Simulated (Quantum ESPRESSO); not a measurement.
**Energy of NaI along an even scaling of the cell**

System: NaI (2 atoms in the cell).
Method: Kohn-Sham DFT of a periodic cell, r2SCAN, SG15 PBE 1.2, no spin polarisation (Quantum ESPRESSO 7.5).

The 7 runs differ only in the geometry, by an even scaling of the cell at fixed fractional positions. The structure derives from an entry of the Crystallography Open Database.

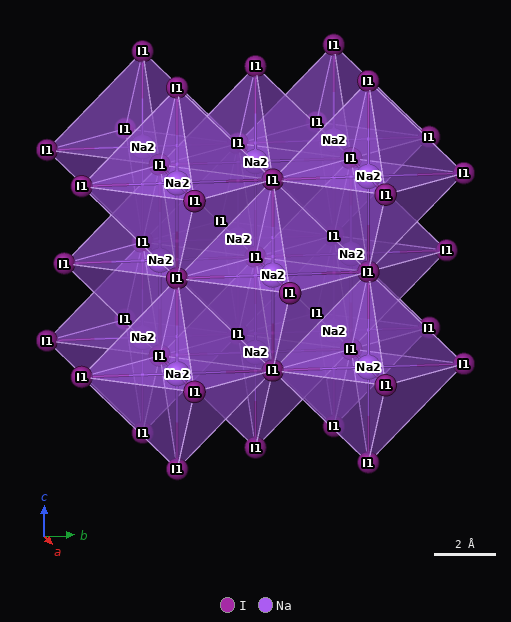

Figure 1. The structure of run 4 (polyhedral view of the cell 4 times as large as that of the calculation, set on its symmetry axes, seen slightly off an axis; polyhedra are completed across the faces of the cell; atoms are numbered from 1 in the order of the input). An atom can appear more than once, as a periodic image.

## Input of run 4
```
&CONTROL
  calculation = 'scf'
  prefix = 'pwscf'
  outdir = './tmp'
  pseudo_dir = './pseudo'
  tprnfor = .true.
  tstress = .true.
  disk_io = 'nowf'
/
&SYSTEM
  ibrav = 0
  nat = 2
  ntyp = 2
  ecutwfc = 75
  nbnd = 20
  input_dft = 'r2scan'
  occupations = 'smearing'
  smearing = 'fd'
  degauss = 0.00367493
  nosym = .true.
  nr1 = 60
  nr2 = 60
  nr3 = 60
/
&ELECTRONS
  conv_thr = 1d-08
  electron_maxstep = 120
  mixing_beta = 0.5
/
ATOMIC_SPECIES
I    126.9045 I_ONCV_PBE-1.2.upf
Na    22.9898 Na_ONCV_PBE-1.2.upf
CELL_PARAMETERS angstrom
   0.0000000000    3.2364000000    3.2364000000
   3.2364000000    0.0000000000    3.2364000000
   3.2364000000    3.2364000000    0.0000000000
ATOMIC_POSITIONS crystal
I      0.5000000000    0.5000000000    0.5000000000
Na     0.0000000000    0.0000000000    0.0000000000
K_POINTS automatic
5 5 5 0 0 0
```

Command:
```bash
OMP_NUM_THREADS=1 mpirun -n 2 pw.x -nk 2 -in pw.in > pw.out
```

Run 2 differs from it as follows:
```diff
-   0.0000000000    3.2364000000    3.2364000000
-   3.2364000000    0.0000000000    3.2364000000
-   3.2364000000    3.2364000000    0.0000000000
+   0.0000000000    3.1926595029    3.1926595029
+   3.1926595029    0.0000000000    3.1926595029
+   3.1926595029    3.1926595029    0.0000000000
```

## Results, with one run withheld

| run | volume per atom (Å³) | free energy per atom, from the lowest run given (meV) | pressure (GPa) | gap on the mesh (eV) |
| --- | --- | --- | --- | --- |
| 1 | 31.865 | 4.22 | 0.83 | 4.61 |
| 2 | 32.543 | ? | ? | ? |
| 3 | 33.221 | 0.00 | 0.00 | 4.47 |
| 4 | 33.899 | 0.30 | −0.34 | 4.41 |
| 5 | 34.577 | 1.99 | −0.64 | 4.36 |
| 6 | 35.255 | 4.86 | −0.91 | 4.30 |
| 7 | 35.933 | 8.79 | −1.14 | 4.25 |

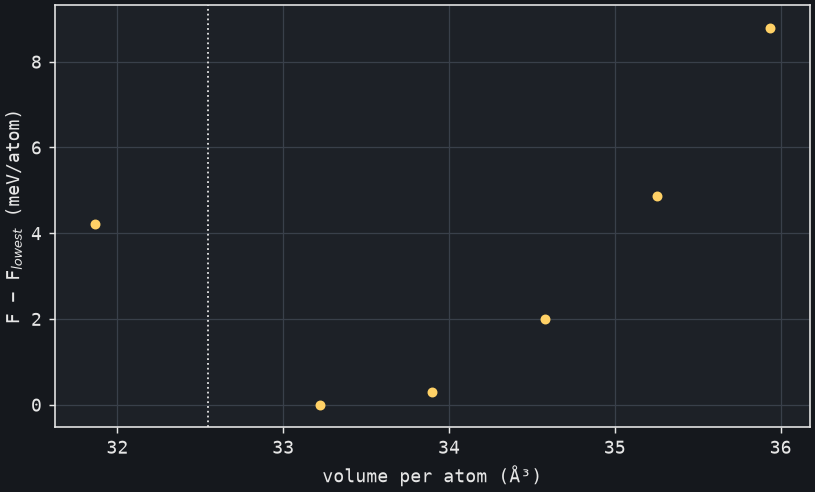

Figure 2. Free energy per atom of the runs given; the dotted line marks run 2.

Fit the runs given and predict run 2.

A cubic polynomial in V^(−2/3) (the Birch–Murnaghan form), fitted to the 6 runs given, misses them by at most 0.01 meV per atom. With x = V^(−2/3) − 0.09513 Å⁻², it reads F = 0.63382 − 1097.3 x + 4.2744e+05 x² + 2.8754e+06 x³ (meV per atom). At run 2 it gives 1.23 meV per atom, and the run itself gives 1.22. The slope of the fit gives a pressure −dF/dV of 0.49 GPa there, and the run prints 0.39 GPa. The two needn't agree exactly: the fit is approximate, and the printed stress is taken on a finite basis. The fit has its minimum at 33.412 Å³ per atom, where V d²F/dV² gives 17.4 GPa: the bulk modulus at this level, since symmetry fixes the shape and the positions. The gap on the mesh goes, without turning, from 4.61 eV in run 1 to 4.25 eV in run 7; run 2 has 4.54 eV. These are gaps of this functional on this mesh, which can miss the band edges; they aren't the measured gap.

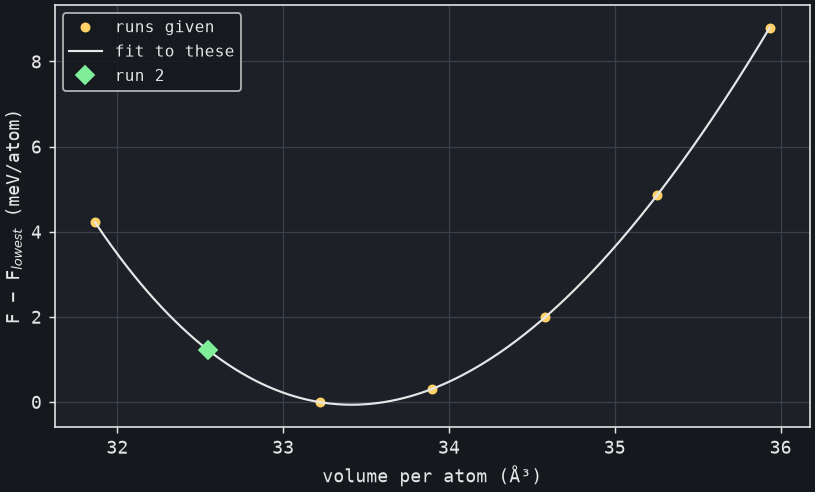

Figure 3. The fit and the withheld run.

## Some lines of the output (run 2)
```
[...]
     number of k points=    63  Fermi-Dirac smearing, width (Ry)=  0.0037
     total energy              =    -283.35555836 Ry
     total energy              =    -283.48416514 Ry
     total energy              =    -283.48944094 Ry
     total energy              =    -283.49001658 Ry
     total energy              =    -283.49002508 Ry
     total energy              =    -283.49002985 Ry
     total energy              =    -283.49003002 Ry
     total energy              =    -283.49003003 Ry
     the Fermi energy is     6.9030 ev
!    total energy              =    -283.49003004 Ry
     The total energy is F=E-TS. E is the sum of the following terms:
     Computing stress (Cartesian axis) and pressure
          total   stress  (Ry/bohr**3)                   (kbar)     P=        3.88
```

Notes: Further notes kept with the run: potentials made for another functional. Notes on the run: SCF correction compared to forces is large. Points of doubt noted for this run: potentials made for another functional.

Cost: 7 timed runs behind this (r2SCAN single point; inputs of 2 atoms) took 3.6 to 4 min of wall time each (median 3.8 min), on 2 MPI ranks of Arm Neoverse V2. The hosts were shared with other jobs.
